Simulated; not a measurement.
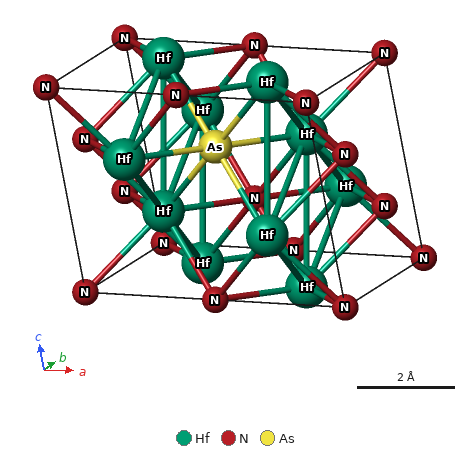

*The input geometry (ball-and-stick view of the cell of the calculation, seen slightly off an axis).*

## Geometry relaxation, with input and output: Hf$_{6}$AsN$_{5}$ (part 1 of 3)

The run: geometry relaxation of Hf$_{6}$AsN$_{5}$ (12 atoms in the cell). Method and program: DFT PBEsol, scalar-relativistic, plane waves, PAW, no spin polarisation.

The structure derives from a Materials Project entry. It belongs to a series of runs on one base structure; here: 1 of 6 N sites taken by As, cell and atoms relaxed.

Input
```yaml
crystal:
  lattice:
    - [0.0, 0.0, -5.6024711267]
    - [-4.8255409089, -2.7860273428, 0.0]
    - [0.0, 5.5720546855, 0.0]
  atoms:
    - { symbol: Hf, position: [0.25, 0.3333333333, 0.3333333333] }
    - { symbol: Hf, position: [0.25, 0.6666666667, 1.0] }
    - { symbol: Hf, position: [0.25, 1.0, 0.6666666667] }
    - { symbol: Hf, position: [0.75, 0.6666666667, 0.6666666667] }
    - { symbol: Hf, position: [0.75, 0.0, 0.3333333333] }
    - { symbol: Hf, position: [0.75, 0.3333333333, 0.0] }
    - { symbol: "N", position: [0.0, 0.0, 0.0] }
    - { symbol: "N", position: [0.0, 0.3333333333, 0.6666666667] }
    - { symbol: "N", position: [0.0, 0.6666666667, 0.3333333333] }
    - { symbol: "N", position: [0.5, 0.0, 0.0] }
    - { symbol: As, position: [0.5, 0.3333333333, 0.6666666667] }
    - { symbol: "N", position: [0.5, 0.6666666667, 0.3333333333] }
basis:
  ecutwfc: 420
kpoints:
  mp_grid: { grid: [6, 6, 6] }
hamiltonian:
  xc: pbesol
scf:
  occupations: { method: gaussian, width: 0.1 }
output:
  forces: true
  stress: true
  eigenvalues: true
relax:
  adjacent_minimum: "off"
  f_tol: 0.015
  max_steps: 60
  cell: { stress_tol: 0.15 }
```

Command:
```bash
dft run input.yaml --threads 2 --pin off --max-ram 5120MiB --backend cpu --events-out ev --progress --plain --runs-dir out
```

Log
```
Engine: dft, x86_64-unknown-linux-gnu
Pseudopotentials: kind: paw
Pseudopotential: Hf, paw, valence charge 26, recommended cutoff 420 eV (normal), Hf.paw
Pseudopotential: N, paw, valence charge 5, recommended cutoff 420 eV (normal), N.paw
Pseudopotential: As, paw, valence charge 15, recommended cutoff 420 eV (normal), As.paw
Functional definition: PBEsol
  exchange = pbesol_x
  correlation = pbesol_c
Crystal: 12 atoms, lattice volume = 150.640 Å³
Basis set: ecut = 420 eV, 2971 PW (Γ), exchange–correlation on 80×80×80 points (8 copies of the dense FFT grid, shifted against one another)
Bands: 118, of which v1, the nominal top of the filled ones, is band 98 counted from 1 (97 counted from 0)
Symmetry: 12 space group operations
Space group: P-31m (ITA 162), of the structure as read, at distance tolerance 5.3e-5 Å
k-points: 34 of 216
Non-local potential: Hf, projectors of the file, l = 0: 3, l = 1: 2, l = 2: 2, l = 3: 3
Non-local potential: N, projectors of the file, l = 0: 2, l = 1: 2, l = 2: 1
Non-local potential: As, projectors of the file, l = 0: 2, l = 1: 2, l = 2: 3, l = 3: 1
PAW form: soft (Blöchl's): semilocal exchange-correlation on the pseudo side does not see the compensation charge
PAW frozen core: Hf, regenerated for the run's functional, and the local potential with it (the file was generated under x = pbe(κ = 0.804, μ = 0.2195149727645171), c = pbe(β = 0.06672455060314922))
PAW frozen core: N, regenerated for the run's functional, and the local potential with it (the file was generated under x = pbe(κ = 0.804, μ = 0.2195149727645171), c = pbe(β = 0.06672455060314922))
PAW frozen core: As, regenerated for the run's functional, and the local potential with it (the file was generated under x = pbe(κ = 0.804, μ = 0.2195149727645171), c = pbe(β = 0.06672455060314922))
PAW one-centre angular grid: Hf, 590 points (default); XC on 64 Gauss nodes
PAW one-centre angular grid: N, 110 points (default); XC on 64 Gauss nodes
PAW one-centre angular grid: As, 590 points (default); XC on 64 Gauss nodes
Initial density: superposition of atomic densities (neutral atoms: chi_scale 0, normalization atom), corrected by the library's trained network
Initial wavefunctions: pseudopotential atomic-orbital guess
Functional: x = pbesol(κ = 0.804, μ = 0.12345679012345678), c = pbesol(β = 0.046)
SCF iter   1: F=—  HF=-100308.818630 eV  |F-HF|=—  |Δ(HF+E_count)|=         —  Δρ=1.00e-2  dr2=2.13e-1  ethr=1.77e-3  ⟨swp⟩=5.4  Hψ=12324  notcnv=0  defer=70
preconditioner: auto → Kerker (q_TF=auto, 2.851 Å⁻¹)  [metal: Δε(μ)=0.046 eV  Ē_g=18.960 eV  σ=0.100 eV  W_gap=0.25  n_scr=70 (ndim 8)  ℏωp=41.0 eV  f_vac=0.000  D(μ)=2.72/eV (n_scr^D=20)]
SCF iter   2: F=—  HF=-100308.782660 eV  |F-HF|=—  |Δ(HF+E_count)|=   3.60e-2  Δρ=3.69e-3  dr2=4.47e-2  ethr=1.08e-4  ⟨swp⟩=1.8  Hψ=4826  notcnv=0  defer=105
SCF iter   3: F=—  HF=-100308.775607 eV  |F-HF|=—  |Δ(HF+E_count)|=   7.05e-3  Δρ=1.75e-3  dr2=1.28e-2  ethr=2.28e-5  ⟨swp⟩=2.9  Hψ=6580  notcnv=0  defer=105
SCF iter   4: F=—  HF=-100308.773448 eV  |F-HF|=—  |Δ(HF+E_count)|=   2.16e-3  Δρ=8.76e-4  dr2=2.34e-3  ethr=6.52e-6  ⟨swp⟩=2.0  Hψ=6800  notcnv=0  defer=105
SCF iter   5: F=—  HF=-100308.772117 eV  |F-HF|=—  |Δ(HF+E_count)|=   1.33e-3  Δρ=4.62e-4  dr2=3.39e-4  ethr=1.19e-6  ⟨swp⟩=2.0  Hψ=5943  notcnv=0  defer=105
SCF iter   6: F=—  HF=-100308.772055 eV  |F-HF|=—  |Δ(HF+E_count)|=   6.21e-5  Δρ=1.01e-4  dr2=3.20e-5  ethr=1.73e-7  ⟨swp⟩=2.0  Hψ=6700  notcnv=0  defer=105
SCF iter   7: F=—  HF=-100308.772108 eV  |F-HF|=—  |Δ(HF+E_count)|=   5.35e-5  Δρ=6.57e-5  dr2=1.13e-5  ethr=1.63e-8  ⟨swp⟩=3.0  Hψ=6818  notcnv=0  defer=138
SCF iter   8: F=—  HF=-100308.772107 eV  |F-HF|=—  |Δ(HF+E_count)|=   1.48e-6  Δρ=2.13e-5  dr2=1.85e-6  ethr=5.74e-9  ⟨swp⟩=2.0  Hψ=6709  notcnv=0  defer=138
SCF iter   9: F=—  HF=-100308.772106 eV  |F-HF|=—  |Δ(HF+E_count)|=   8.84e-7  Δρ=8.47e-6  dr2=1.75e-7  ethr=9.43e-10  ⟨swp⟩=2.0  Hψ=6171  notcnv=0  defer=143
SCF iter  10: F=-100308.772106 eV  HF=-100308.772106 eV  |F-HF|=8.76e-8  |Δ(HF+E_count)|=   4.49e-8  Δρ=6.11e-6  dr2=8.70e-8  ethr=1.00e-12  ⟨swp⟩=5.5  Hψ=33656  notcnv=0
SCF 1 converged in 10 iterations: F = -100308.772106 eV  dr2 = 8.70e-8
  greatest PAW one-centre occupation: 1.000 electrons in one spin orbital (limit 2), on the As atom at site 10 (counted from 0), in its partial waves of l = 2
relax step   1: F+E_penalty+E_count = -100308.77210580 eV  Δ(F+E_penalty+E_count) = +0.000e0 eV  max|allowed force component| = 4.189e0 eV/Å  Δτ_max = 0.0000 Å  P = +6.345 GPa  Ω = 150.640 Å³  (10 SCF iters, dr2 threshold 1.00e-7 eV, accepted)
Crystal: 12 atoms, lattice volume = 150.383 Å³
Initial density: handed on by an earlier stage of this run
Initial wavefunctions: those handed on with the density
iter 1 solved again at ethr=2.62e-3 eV; its pass at ethr=3.10e-3 eV (dr2=5.14e0 eV) is discarded
SCF iter   1: F=—  HF=-100311.730589 eV  |F-HF|=—  |Δ(HF+E_count)|=         —  Δρ=4.13e-2  dr2=5.18e0  ethr=2.62e-3  ⟨swp⟩=2.0  Hψ=17221  notcnv=0
preconditioner: auto → Kerker (q_TF=auto, 2.851 Å⁻¹)  [metal: Δε(μ)=0.005 eV  Ē_g=18.848 eV  σ=0.100 eV  W_gap=0.03  n_scr=70 (ndim 8)  ℏωp=41.1 eV  f_vac=0.000  D(μ)=2.71/eV (n_scr^D=20)]
SCF iter   2: F=—  HF=-100311.153416 eV  |F-HF|=—  |Δ(HF+E_count)|=   5.77e-1  Δρ=2.18e-2  dr2=2.05e0  ethr=2.62e-3  ⟨swp⟩=2.0  Hψ=4676  notcnv=0
SCF iter   3: F=—  HF=-100310.768065 eV  |F-HF|=—  |Δ(HF+E_count)|=   3.85e-1  Δρ=5.77e-3  dr2=2.60e-1  ethr=1.05e-3  ⟨swp⟩=2.0  Hψ=5224  notcnv=0  defer=435
SCF iter   4: F=—  HF=-100310.704250 eV  |F-HF|=—  |Δ(HF+E_count)|=   6.38e-2  Δρ=2.99e-3  dr2=3.47e-2  ethr=1.33e-4  ⟨swp⟩=2.0  Hψ=6950  notcnv=0  defer=435
SCF iter   5: F=—  HF=-100310.691815 eV  |F-HF|=—  |Δ(HF+E_count)|=   1.24e-2  Δρ=1.46e-3  dr2=2.41e-3  ethr=1.77e-5  ⟨swp⟩=2.0  Hψ=6958  notcnv=0  defer=435
SCF iter   6: F=—  HF=-100310.691450 eV  |F-HF|=—  |Δ(HF+E_count)|=   3.65e-4  Δρ=3.16e-4  dr2=2.49e-4  ethr=1.23e-6  ⟨swp⟩=2.0  Hψ=7117  notcnv=0  defer=434
SCF iter   7: F=—  HF=-100310.691459 eV  |F-HF|=—  |Δ(HF+E_count)|=   9.16e-6  Δρ=1.59e-4  dr2=7.88e-5  ethr=1.27e-7  ⟨swp⟩=2.0  Hψ=7171  notcnv=0  defer=434
SCF iter   8: F=—  HF=-100310.691413 eV  |F-HF|=—  |Δ(HF+E_count)|=   4.67e-5  Δρ=7.87e-5  dr2=2.68e-5  ethr=4.02e-8  ⟨swp⟩=2.0  Hψ=5742  notcnv=0  defer=434
SCF iter   9: F=—  HF=-100310.691407 eV  |F-HF|=—  |Δ(HF+E_count)|=   5.69e-6  Δρ=3.29e-5  dr2=6.58e-6  ethr=1.37e-8  ⟨swp⟩=2.8  Hψ=6137  notcnv=0  defer=434
SCF iter  10: F=-100310.691405 eV  HF=-100310.691405 eV  |F-HF|=4.95e-7  |Δ(HF+E_count)|=   1.46e-6  Δρ=9.13e-6  dr2=4.94e-7  ethr=6.12e-10  ⟨swp⟩=10.0  Hψ=20096  notcnv=0
SCF 2 converged in 10 iterations: F = -100310.691405 eV  dr2 = 4.94e-7
  greatest PAW one-centre occupation: 0.999 electrons in one spin orbital (limit 2), on the As atom at site 10 (counted from 0), in its partial waves of l = 2
relax step   2: F+E_penalty+E_count = -100310.69140496 eV  Δ(F+E_penalty+E_count) = -1.919e0 eV  max|allowed force component| = 1.382e0 eV/Å  Δτ_max = 0.1946 Å  P = +3.583 GPa  Ω = 150.383 Å³  energy of the carried Pulay correction = +5.958e-4 eV  (10 SCF iters, dr2 threshold 1.20e-6 eV, accepted)
Crystal: 12 atoms, lattice volume = 152.710 Å³
Basis set: ecut = 420 eV, 2995 PW (Γ), exchange–correlation on 80×80×80 points (8 copies of the dense FFT grid, shifted against one another)
iter 1 solved again at ethr=1.16e-4 eV; its pass at ethr=3.10e-3 eV (dr2=2.26e-1 eV) is discarded
SCF iter   1: F=—  HF=-100310.973172 eV  |F-HF|=—  |Δ(HF+E_count)|=         —  Δρ=9.91e-3  dr2=2.25e-1  ethr=1.16e-4  ⟨swp⟩=1.8  Hψ=17136  notcnv=0
preconditioner: auto → Kerker (q_TF=auto, 2.844 Å⁻¹)  [metal: Δε(μ)=0.034 eV  Ē_g=18.888 eV  σ=0.100 eV  W_gap=0.19  n_scr=70 (ndim 8)  ℏωp=40.8 eV  f_vac=0.000  D(μ)=2.40/eV (n_scr^D=8)]
SCF iter   2: F=—  HF=-100310.938558 eV  |F-HF|=—  |Δ(HF+E_count)|=   3.46e-2  Δρ=4.22e-3  dr2=5.39e-2  ethr=1.15e-4  ⟨swp⟩=2.0  Hψ=5249  notcnv=0
SCF iter   3: F=—  HF=-100310.927880 eV  |F-HF|=—  |Δ(HF+E_count)|=   1.07e-2  Δρ=1.73e-3  dr2=1.76e-2  ethr=2.75e-5  ⟨swp⟩=2.0  Hψ=4305  notcnv=0
SCF iter   4: F=—  HF=-100310.923045 eV  |F-HF|=—  |Δ(HF+E_count)|=   4.83e-3  Δρ=6.80e-4  dr2=9.20e-4  ethr=8.99e-6  ⟨swp⟩=2.0  Hψ=5642  notcnv=0
SCF iter   5: F=—  HF=-100310.922903 eV  |F-HF|=—  |Δ(HF+E_count)|=   1.42e-4  Δρ=3.29e-4  dr2=1.50e-4  ethr=4.69e-7  ⟨swp⟩=2.0  Hψ=7552  notcnv=0
SCF iter   6: F=—  HF=-100310.922849 eV  |F-HF|=—  |Δ(HF+E_count)|=   5.39e-5  Δρ=9.25e-5  dr2=1.25e-5  ethr=7.65e-8  ⟨swp⟩=2.0  Hψ=6842  notcnv=0
SCF iter   7: F=—  HF=-100310.922845 eV  |F-HF|=—  |Δ(HF+E_count)|=   4.02e-6  Δρ=3.71e-5  dr2=2.51e-6  ethr=6.36e-9  ⟨swp⟩=2.0  Hψ=6840  notcnv=0
SCF iter   8: F=-100310.922844 eV  HF=-100310.922845 eV  |F-HF|=3.91e-7  |Δ(HF+E_count)|=   2.57e-7  Δρ=1.87e-5  dr2=4.34e-7  ethr=6.12e-10  ⟨swp⟩=8.7  Hψ=18963  notcnv=0
SCF 3 converged in 8 iterations: F = -100310.922844 eV  dr2 = 4.34e-7
relax step   3: F+E_penalty+E_count = -100310.92284414 eV  Δ(F+E_penalty+E_count) = -2.314e-1 eV  max|allowed force component| = 1.935e-1 eV/Å  Δτ_max = 0.0463 Å  P = -0.771 GPa  Ω = 152.710 Å³  energy of the carried Pulay correction = -4.748e-3 eV  (8 SCF iters, dr2 threshold 1.20e-6 eV, accepted)
Crystal: 12 atoms, lattice volume = 152.361 Å³
iter 1 solved again at ethr=7.01e-6 eV; its pass at ethr=3.10e-3 eV (dr2=1.37e-2 eV) is discarded
SCF iter   1: F=—  HF=-100310.932829 eV  |F-HF|=—  |Δ(HF+E_count)|=         —  Δρ=2.85e-3  dr2=1.38e-2  ethr=7.01e-6  ⟨swp⟩=2.0  Hψ=17313  notcnv=0
preconditioner: auto → Kerker (q_TF=auto, 2.845 Å⁻¹)  [metal: Δε(μ)=0.042 eV  Ē_g=18.881 eV  σ=0.100 eV  W_gap=0.23  n_scr=70 (ndim 8)  ℏωp=40.8 eV  f_vac=0.000  D(μ)=2.39/eV (n_scr^D=8)]
SCF iter   2: F=—  HF=-100310.930613 eV  |F-HF|=—  |Δ(HF+E_count)|=   2.22e-3  Δρ=1.31e-3  dr2=2.74e-3  ethr=7.01e-6  ⟨swp⟩=2.0  Hψ=5734  notcnv=0
SCF iter   3: F=—  HF=-100310.929990 eV  |F-HF|=—  |Δ(HF+E_count)|=   6.22e-4  Δρ=5.08e-4  dr2=8.75e-4  ethr=1.40e-6  ⟨swp⟩=2.0  Hψ=4204  notcnv=0
SCF iter   4: F=—  HF=-100310.929831 eV  |F-HF|=—  |Δ(HF+E_count)|=   1.59e-4  Δρ=1.95e-4  dr2=1.03e-4  ethr=4.47e-7  ⟨swp⟩=2.0  Hψ=6476  notcnv=0
SCF iter   5: F=—  HF=-100310.929785 eV  |F-HF|=—  |Δ(HF+E_count)|=   4.61e-5  Δρ=1.56e-4  dr2=3.53e-5  ethr=5.27e-8  ⟨swp⟩=2.0  Hψ=6404  notcnv=0
SCF iter   6: F=—  HF=-100310.929777 eV  |F-HF|=—  |Δ(HF+E_count)|=   7.92e-6  Δρ=3.03e-5  dr2=3.05e-6  ethr=1.80e-8  ⟨swp⟩=2.0  Hψ=5079  notcnv=0
SCF iter   7: F=-100310.929776 eV  HF=-100310.929776 eV  |F-HF|=3.58e-7  |Δ(HF+E_count)|=   5.97e-7  Δρ=1.23e-5  dr2=4.18e-7  ethr=6.12e-10  ⟨swp⟩=7.1  Hψ=18137  notcnv=0
SCF 4 converged in 7 iterations: F = -100310.929776 eV  dr2 = 4.18e-7
relax step   4: F+E_penalty+E_count = -100310.92977608 eV  Δ(F+E_penalty+E_count) = -6.932e-3 eV  max|allowed force component| = 1.192e-1 eV/Å  Δτ_max = 0.0121 Å  P = -0.272 GPa  Ω = 152.361 Å³  energy of the carried Pulay correction = -3.954e-3 eV  (7 SCF iters, dr2 threshold 1.20e-6 eV, accepted)
Crystal: 12 atoms, lattice volume = 151.993 Å³
iter 1 solved again at ethr=1.03e-5 eV; its pass at ethr=3.10e-3 eV (dr2=2.02e-2 eV) is discarded
```

The PBEsol cell relaxation behind this (12 atoms in its input) took 91 s of wall time on 2 threads of Intel Xeon 6975P-C (Granite Rapids), with a peak memory of 0.9 GiB. The host was shared, so the time is rough. The program was a development build.
